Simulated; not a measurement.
# The energy per atom of Hf (hcp)

Aim: the relaxed structure and energy per atom of Hf (hcp), a reference for formation energies.

Program: an electronic-structure code. Level of theory: plane-wave PAW DFT, PBE; relaxation of a reference phase for chemical potentials; PAW set soft_1. Results are calculated unless marked as measured.

### Step 1. Set-up

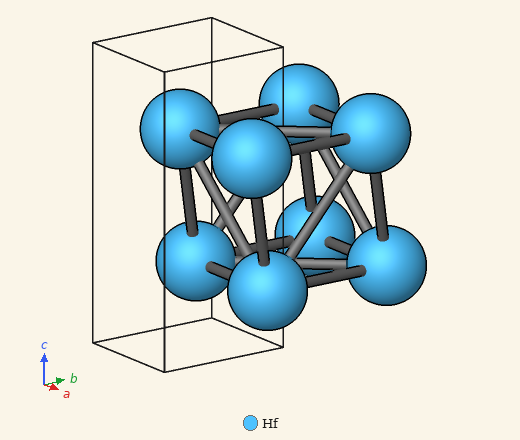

The cell as given, slightly off an axis (hafnium blue). 2×2×1 cells are drawn.

As a file:

```cif
data_structure
_symmetry_space_group_name_H-M 'P6_3/mmc'
_symmetry_Int_Tables_number 194
_cell_length_a 3.1967
_cell_length_b 3.1967
_cell_length_c 5.0578
_cell_angle_alpha 90.000
_cell_angle_beta 90.000
_cell_angle_gamma 120.000
_cell_volume 44.76
loop_
_atom_site_label
_atom_site_type_symbol
_atom_site_symmetry_multiplicity
_atom_site_Wyckoff_symbol
_atom_site_fract_x
_atom_site_fract_y
_atom_site_fract_z
_atom_site_occupancy
Hf1 Hf 2 c 0.33333 0.66667 0.25000 1
```

### Step 2. Reference phase

Cell and atoms are relaxed together, until forces and stress fall under their thresholds.

Input file pbe/input.yaml:

```yaml
crystal:
  lattice:
    - [3.1967, 0.0, 0.0]
    - [-1.59835, 2.7684234083, 0.0]
    - [0.0, 0.0, 5.0578]
  atoms:
    - { symbol: Hf, position: [0.3333333333, 0.6666666667, 0.25] }
    - { symbol: Hf, position: [0.6666666667, 0.3333333333, 0.75] }
basis:
  ecutwfc: 420
  xc_grid: 2
hamiltonian:
  xc: pbe
  pseudopotentials: { kind: paw, paw: { folder: soft_1 } }
kpoints:
  mp_grid: { grid: [14, 14, 8] }
scf:
  occupations: { method: fermi_dirac, width: 0.05 }
  max_iter: 150
output:
  forces: true
  stress: true
relax:
  f_tol: 0.01
  max_steps: 60
  cell: {}
checkpoint:
  write: "../pbe.run"
  compress: false
  write_wavefunctions: false
  write_every: 100000
```

Launch:

```bash
$ dft run input.yaml --threads 2 --pin off --max-ram 7536MiB --backend cpu --events-out ev --progress --plain --runs-dir out
```

Numbers of over 12 decimals in the logs are rounded to 6 here.

The program printed:

```text
[... repeated set-up lines and file paths are left out, and long positions are rounded to six places ...]
Engine: dft, aarch64-unknown-linux-gnu
Pseudopotentials: kind: paw
Pseudopotential: Hf, paw, valence charge 26, recommended cutoff 420 eV (normal), soft_1/Hf.paw
Functional definition: PBE
  parameter kappa = 0.804
  parameter beta = 0.066725
  exchange = pbe_x(kappa = kappa, mu = beta*pi^2/3)
  correlation = pbe_c(beta = beta)
Crystal: 2 atoms, lattice volume = 44.761 Å³
Basis set: ecut = 420 eV, 881 PW (Γ), exchange–correlation on 48×48×72 points (8 copies of the dense FFT grid, shifted against one another)
Bands: 32, of which v1, the nominal top of the filled ones, is band 26 counted from 1 (25 counted from 0)
Symmetry: 24 space group operations
Space group: P63/mmc (ITA 194), of the structure as read, at distance tolerance 3.6e-5 Å
k-points: 120 of 1568
Non-local potential: Hf, projectors of the file, l = 0: 3, l = 1: 2, l = 2: 2, l = 3: 3
PAW form: soft (Blöchl's): semilocal exchange-correlation on the pseudo side does not see the compensation charge
PAW one-centre angular grid: Hf, 590 points (default); XC on 64 Gauss nodes
Initial density: superposition of atomic densities (chi_scale 0.1, normalization cell)
Initial wavefunctions: pseudopotential atomic-orbital guess
Functional: x = pbe(κ = 0.804, μ = 0.219515), c = pbe(β = 0.066725)
SCF iter   1: F=—  HF=-31444.641052 eV  |F-HF|=—  |Δ(HF+E_count)|=         —  Δρ=3.56e-2  dr2=6.86e-1  ethr=3.10e-3  ⟨swp⟩=5.5  Hψ=13682  notcnv=0
preconditioner: auto → Kerker (q_TF=auto, 2.797 Å⁻¹)  [metal: Δε(μ)=0.040 eV  Ē_g=16.920 eV  σ=0.050 eV  W_gap=0.20  n_scr=22 (ndim 8)  ℏωp=38.5 eV  f_vac=0.000  D(μ)=1.24/eV (n_scr^D=2)]
SCF iter   2: F=—  HF=-31444.511334 eV  |F-HF|=—  |Δ(HF+E_count)|=   1.30e-1  Δρ=2.29e-2  dr2=2.80e-1  ethr=1.32e-3  ⟨swp⟩=3.1  Hψ=7722  notcnv=0  defer=18
SCF iter   3: F=—  HF=-31444.466396 eV  |F-HF|=—  |Δ(HF+E_count)|=   4.49e-2  Δρ=8.98e-3  dr2=4.34e-2  ethr=5.38e-4  ⟨swp⟩=2.1  Hψ=6852  notcnv=0  defer=16
SCF iter   4: F=—  HF=-31444.419526 eV  |F-HF|=—  |Δ(HF+E_count)|=   4.69e-2  Δρ=3.28e-3  dr2=2.41e-3  ethr=8.34e-5  ⟨swp⟩=2.2  Hψ=7772  notcnv=0  defer=16
SCF iter   5: F=—  HF=-31444.420742 eV  |F-HF|=—  |Δ(HF+E_count)|=   1.22e-3  Δρ=7.75e-4  dr2=2.71e-4  ethr=4.64e-6  ⟨swp⟩=2.6  Hψ=6962  notcnv=0  defer=15
SCF iter   6: F=—  HF=-31444.420948 eV  |F-HF|=—  |Δ(HF+E_count)|=   2.06e-4  Δρ=1.62e-4  dr2=9.27e-6  ethr=5.22e-7  ⟨swp⟩=2.1  Hψ=6979  notcnv=0  defer=15
SCF iter   7: F=—  HF=-31444.420961 eV  |F-HF|=—  |Δ(HF+E_count)|=   1.31e-5  Δρ=3.93e-5  dr2=6.96e-7  ethr=1.78e-8  ⟨swp⟩=2.5  Hψ=7225  notcnv=0  defer=15
SCF iter   8: F=-31444.420961 eV  HF=-31444.420961 eV  |F-HF|=9.17e-9  |Δ(HF+E_count)|=   1.20e-9  Δρ=7.85e-6  dr2=2.79e-8  ethr=1.92e-10  ⟨swp⟩=7.0  Hψ=18521  notcnv=0
SCF 1 converged in 8 iterations: F = -31444.420961 eV  dr2 = 2.79e-8
  greatest PAW one-centre occupation: 0.999 electrons in one spin orbital (limit 2), on the Hf atom at site 1 (counted from 0), in its partial waves of l = 0
relax step   1: F+E_penalty+E_count = -31444.42096068 eV  Δ(F+E_penalty+E_count) = +0.000e0 eV  max|allowed force component| = 3.053e-16 eV/Å  Δτ_max = 0.0000 Å  P = +0.701 GPa  Ω = 44.761 Å³  (8 SCF iters, dr2 threshold 1.00e-7 eV, accepted)
[... the SCF cycles and remarks between the steps are left out from here to the last step ...]
relax step   2: F+E_penalty+E_count = -31444.42009124 eV  Δ(F+E_penalty+E_count) = +8.694e-4 eV  max|allowed force component| = 9.252e-17 eV/Å  Δτ_max = 0.0000 Å  P = -0.979 GPa  Ω = 45.469 Å³  energy of the carried Pulay correction = -2.273e-4 eV  (5 SCF iters, dr2 threshold 2.00e-7 eV, rejected (line search))
relax step   3: F+E_penalty+E_count = -31444.42151254 eV  Δ(F+E_penalty+E_count) = -5.519e-4 eV  max|allowed force component| = 6.291e-16 eV/Å  Δτ_max = 0.0000 Å  P = -0.010 GPa  Ω = 45.055 Å³  energy of the carried Pulay correction = -9.480e-5 eV  (8 SCF iters, accepted)
Initial wavefunctions: pseudopotential atomic-orbital guess (no wavefunctions were taken with the density)
iter 1 solved again at ethr=5.19e-9 eV; its pass at ethr=3.10e-3 eV (dr2=2.70e-6 eV) is discarded
SCF iter   1: F=—  HF=-31444.421538 eV  |F-HF|=—  |Δ(HF+E_count)|=         —  Δρ=2.46e-4  dr2=5.64e-7  ethr=5.19e-9  ⟨swp⟩=5.2  Hψ=30127  notcnv=0
SCF iter   2: F=—  HF=-31444.421588 eV  |F-HF|=—  |Δ(HF+E_count)|=   4.99e-5  Δρ=1.25e-4  dr2=1.54e-7  ethr=1.09e-9  ⟨swp⟩=2.1  Hψ=5625  notcnv=0
SCF iter   3: F=—  HF=-31444.421606 eV  |F-HF|=—  |Δ(HF+E_count)|=   1.81e-5  Δρ=2.33e-5  dr2=6.30e-9  ethr=2.96e-10  ⟨swp⟩=2.1  Hψ=5930  notcnv=0
SCF iter   4: F=—  HF=-31444.421607 eV  |F-HF|=—  |Δ(HF+E_count)|=   6.34e-7  Δρ=7.54e-7  dr2=8.95e-11  ethr=1.21e-11  ⟨swp⟩=3.0  Hψ=8017  notcnv=0
SCF iter   5: F=—  HF=-31444.421607 eV  |F-HF|=—  |Δ(HF+E_count)|=  2.33e-10  Δρ=1.42e-7  dr2=2.87e-12  ethr=1.00e-12  ⟨swp⟩=9.3  Hψ=24929  notcnv=0
SCF iter   6: F=-31444.421607 eV  HF=-31444.421607 eV  |F-HF|=0.00e0  |Δ(HF+E_count)|=    0.00e0  Δρ=5.71e-8  dr2=1.05e-12  ethr=1.00e-12  ⟨swp⟩=6.5  Hψ=19527  notcnv=0
SCF 4 converged in 6 iterations: F = -31444.421607 eV  dr2 = 1.05e-12
relax step   4: F+E_penalty+E_count = -31444.42160663 eV  Δ(F+E_penalty+E_count) = -9.409e-5 eV  max|allowed force component| = 6.014e-16 eV/Å  Δτ_max = 0.0000 Å  P = -0.009 GPa  Ω = 45.055 Å³  stress off target by 2.31e-2 GPa  SCF on the basis re-selected at this cell (its energy is not comparable with the rows above)  (6 SCF iters)
basis re-selected at this cell: Δ(F+E_penalty+E_count) = -9.409e-5 eV, ΔP = +0.001 GPa vs the last step (what re-selecting the basis moved, of the pressure what is left beyond the Pulay correction that the steps carried, after the strain that the cell walked [...]
SCF converged after 6 iterations
Free energy (F): -31444.421607 eV
Harris-Foulkes:  -31444.421607 eV  (|F-HF|=0.00e0)
Internal energy: -31444.410578 eV  (E = F + TS)
E sigma→0 (E₀):  -31444.416092 eV
Entropy (-TS):   -0.011028 eV (-5.514 meV/atom)
Fermi energy:    18.024366 eV
--- Per-component energies (eV) ---
  E_band       = -26.441980
  E_kinetic    = 817.349419
  E_local      = -12663.319016  (includes V_loc(G=0)·N_el)
  E_nonlocal   = 115.734832
  E_hartree    = 6164.465885
  E_xc         = -533.079156
  E_vxc        = -509.491340  (∫ρ·V_xc dr)
  E_paw        = -15392.697108  (= ΣΔE_a)
  E_vpaw       = -115.647931  (= ΣTr[D̂ρ^β])
  E_aug_tail   = 0.000158  (compensation charges beyond the density's cutoff)
  E_ewald      = -9952.865590
  E_smearing   = -0.011028  (= −TS)
  E_closure    = 0.000000  (closes the sum)
  Σ components = -31444.421607   (vs F -31444.421607, Δ=0.00e0)
--- Forces (eV/Å), atoms counted from 1 ---
  atom   1  Hf     0.00000000     0.00000000    -0.00000000
  atom   2  Hf     0.00000000    -0.00000000     0.00000000
  max |Σ_I F_I| component: 2.22e-16 eV/Å
--- Stress (GPa, compression-positive) ---
       -0.002043       0.000000       0.000000
        0.000000      -0.002043      -0.000000
        0.000000      -0.000000      -0.023122
  P = ⅓ Tr σ = -0.0091 GPa (-0.091 kbar)
--- Relaxed structure (3 steps of the walk, 2 accepted, 1 SCFs on fresh bases) ---
  F+E_penalty+E_count = -31444.42160663 eV   max|allowed force component| = 6.014e-16 eV/Å   (the final SCF, on the basis selected at the relaxed cell)
  cell:  # Å, volume = 45.0548 Å³
    - [3.204848, 0.0, 0.0]
    - [-1.602424, 2.775480, 2.0539493930566243e-19]
    - [0.0, 3.7524842511799275e-19, 5.065187]
  atoms:
    - { symbol: Hf, position: [0.333333, 0.666667, 0.25] }
    - { symbol: Hf, position: [0.666667, 0.333333, 0.75] }
```

Elapsed: 22 s, on 2 threads of Arm Neoverse V2, shared host; peak memory 0.41 GiB; 36 s of CPU time.

Step by step:

| step | energy less that of the first step (eV) | largest force component (eV/Å) | pressure (GPa) | volume (Å³) |
| --- | --- | --- | --- | --- |
| 1 | 0.0000 | 0.0000 | 0.70 | 44.76 |
| 2 | 0.0009 | 0.0000 | -0.98 | 45.47 |
| 3 | -0.0006 | 0.0000 | -0.01 | 45.05 |
| 4* | -0.0006 | 0.0000 | -0.01 | 45.05 |

Relaxation steps marked * repeat the geometry before them on a plane-wave basis chosen anew for their cell, so energy and pressure can jump there. Relaxation step 2 was tried and not accepted.

Forces are held to the 24 operations that the run works with; a distortion that breaks them can't arise in this run.

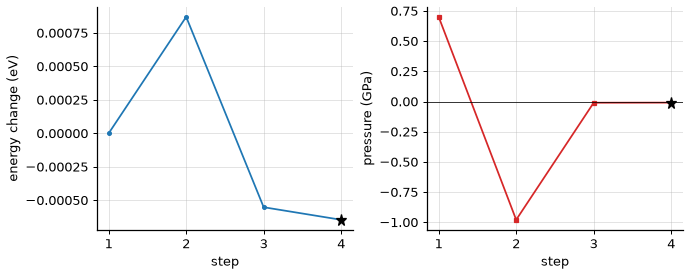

Energy and pressure along the relaxation. Stars mark steps on a basis chosen anew.

| conventional cell, symmetrised | before | after | change |
| --- | --- | --- | --- |
| a (Å) | 3.197 | 3.205 | +0.3 % |
| b (Å) | 3.197 | 3.205 | +0.3 % |
| c (Å) | 5.058 | 5.065 | +0.1 % |
| volume (Å³/atom) | 22.38 | 22.53 | +0.7 % |

The relaxed structure:

```cif
data_structure
_symmetry_space_group_name_H-M 'P 1'
_symmetry_Int_Tables_number 1
_cell_length_a 3.2048
_cell_length_b 3.2048
_cell_length_c 5.0652
_cell_angle_alpha 90.000
_cell_angle_beta 90.000
_cell_angle_gamma 120.000
_cell_volume 45.05
loop_
_atom_site_label
_atom_site_type_symbol
_atom_site_fract_x
_atom_site_fract_y
_atom_site_fract_z
_atom_site_occupancy
Hf1 Hf 0.33333 0.66667 0.25000 1
Hf2 Hf 0.66667 0.33333 0.75000 1
```

This step gave:

```
energy per atom on the program's zero : -15722.2080 eV
```

The relaxation ends with a pressure of -0.01 GPa.

### Step 3. What came out

| Item | Value |
| --- | --- |
| volume per atom, start and end | 22.38 and 22.53 Å³ |
| cell vectors at the end, lengths | 3.205, 3.205, 5.065 Å |

In words: The cell grew by 0.7 % in volume. The energy per atom is on the program's own zero and has a meaning only in differences between runs alike.

[Logs are printed without paths, hosts, clocks, repeated set-up lines and the standing remarks that a program may print on its own settings, such as how far it seeks lower states.]

[Elemental Th, Pa, Ac and Ra were run at their measured lattice, without relaxation.]

[Hosts, paths, dates, database ids (printed as entryN), source tags and the programs' standing remarks are cut or masked in the printed files.]
